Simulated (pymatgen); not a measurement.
# CsCdCl₃ in two crystal structures

CsCdCl₃ is shown here in two structures: cubic Pm3̄m with a = 5.200 Å, and hexagonal P6₃/mmc with a = 7.418 Å and c = 18.390 Å. Both are simulations from the crystal structure: Cu Kα radiation (1.5418 Å), from 1° to 35°, kinematic theory, the atoms at rest. Lines under 1 % of the strongest are left out.

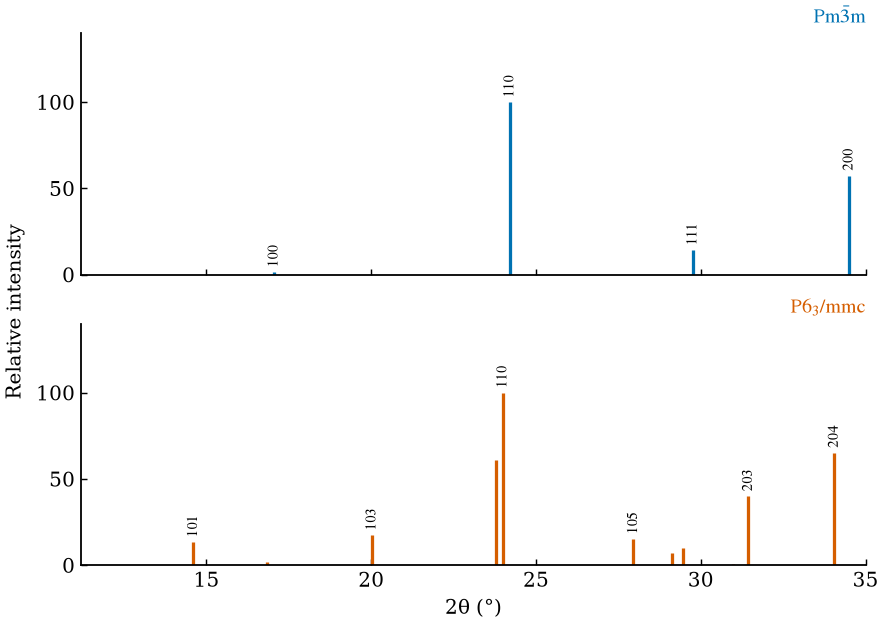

A line at 31.44° (40 %) points to P6₃/mmc: Pm3̄m has none within 0.6° of it. The Pm3̄m form takes 28.1 Å³ an atom, the P6₃/mmc form 29.2 Å³. The simulation doesn't tell which of the two is stable.

Run times and hardware (pymatgen, X-ray powder pattern, CsCdCl3): 2 runs, 4.8 to 6.1 s each, on 1 thread of AMD EPYC 7R43 (Zen 3), shared host.
